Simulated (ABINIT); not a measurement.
## Cs: heat capacity C_V against temperature, fitted and tested on a withheld row

System: Cs, 1 Cs in the cell, space group Im-3m. Cell as run: a = 5.338, b = 5.338, c = 5.338 Å, angles 109.5, 109.5, 109.5°, 1 atoms. From the study “Cs (Im-3m): phonons and their coupling to the electrons”.

Method: DFT PBE, scalar-relativistic, plane waves, PseudoDojo norm-conserving pseudopotentials (ABINIT 10.8.3). Settings shared by all rows: cutoff 19 Ha, 8×8×8 k-mesh, nonlocal form Legendre, Gaussian occupations, smearing width 0.01 Ha, 4×4×4 q-mesh, DOS mesh 10×10×10. These meshes don't fix the electron-phonon coupling of Cs (Im-3m): λ on the q mesh runs from 0.15 to 0.24 with the way of summing, weak coupling throughout. These are harmonic frequencies at zero temperature: anharmonic shifts and linewidths and thermal expansion are left out. Spin-orbit coupling is left out, which can matter for the heavy elements here.

Harmonic thermodynamic functions per atom, summed over the density of states scaled to three modes an atom; melting is ignored.

The table, with one value held back:

```
temperature (K)  heat capacity C_V (J/mol-atom/K)
              0                              0.00
             50                             24.01
            100                             24.70
            200                                 ?
            300                             24.92
            400                             24.93
            500                             24.93
            600                             24.94
            700                             24.94
            800                             24.94
            900                             24.94
           1000                             24.94
```

**Question.** Choose a law, fit it, and give the withheld heat capacity C_V (temperature = 200 K).

**Law.** At high temperature the harmonic heat capacity approaches 3R as C_V = 3R (1 − Θ²/20T² + b/T⁴), a parabola in 1/T², with Θ the second-moment Debye temperature. Only rows above 0.85 × 3R are used. In symbols, C_V = c0 + c1 w + c2 w², w = 10⁴/T², with heat capacity C_V in J/mol-atom/K.

**Fit.** Least squares on 10 rows gives c0 = 24.9442, c1 = -0.24721 and c2 = 0.003414.

```
temperature (K)         w  computed     fit  computed − fit
             50         4     24.01  24.010           0.000
            100         1     24.70  24.700           0.000
            300   0.11111     24.92  24.917           0.003
            400    0.0625     24.93  24.929           0.001
            500      0.04     24.93  24.934          -0.004
            600  0.027778     24.94  24.937           0.003
            700  0.020408     24.94  24.939           0.001
            800  0.015625     24.94  24.940           0.000
            900  0.012346     24.94  24.941          -0.001
           1000      0.01     24.94  24.942          -0.002
```

The intercept, 24.94, stands against 3R = 24.94 J/(mol K). From the linear term, Θ = √(−20 × 10⁴ c1 / c0) = 44.5 K.

**Prediction.** At temperature = 200 K, w = 0.25, so the law predicts 24.883 J/mol-atom/K. The computed value is 24.88 J/mol-atom/K, within one unit of its last digit of the prediction. The row lies between fitted rows, so this is an interpolation. The miss is of the size of the rounding of the printed values.

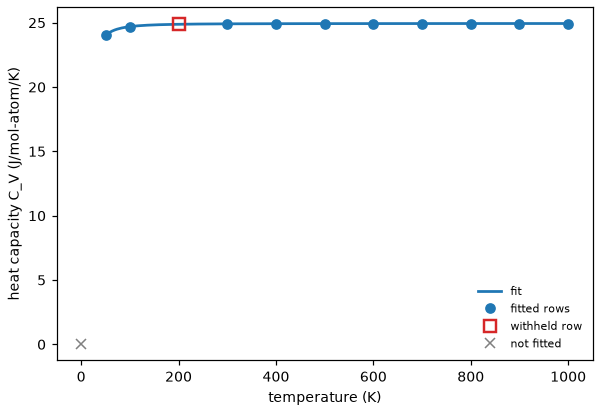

The rows, the fitted law and the withheld row.

Measured cost of this study's runs, whether or not they are used above (ABINIT, PBE, Cs, 1 atom, k-mesh 8×8×8, cutoff 19 Ha), on shared hosts:

| run | q-mesh | hardware | wall time |
| --- | --- | --- | --- |
| single point | – | 4 MPI ranks of Arm Neoverse V1 | 12 s |
| phonons by linear response | 4×4×4 | 4 MPI ranks of Arm Neoverse V1 | 24 min |
| phonon density of states | 4×4×4 | 1 thread of Arm Neoverse V1 | 0.51 s |

Each time is that of one step. Some steps read the files of earlier runs, which need not all be listed here.

[Host names and launcher messages were left out of these logs when they were recorded.]

[Logs are printed without paths, hosts, clocks, repeated set-up lines and the standing remarks that a program may print on its own settings, such as how far it seeks lower states.]

[Hosts, paths, dates, database ids (printed as entryN), source tags and the programs' standing remarks are cut or masked in the printed files.]
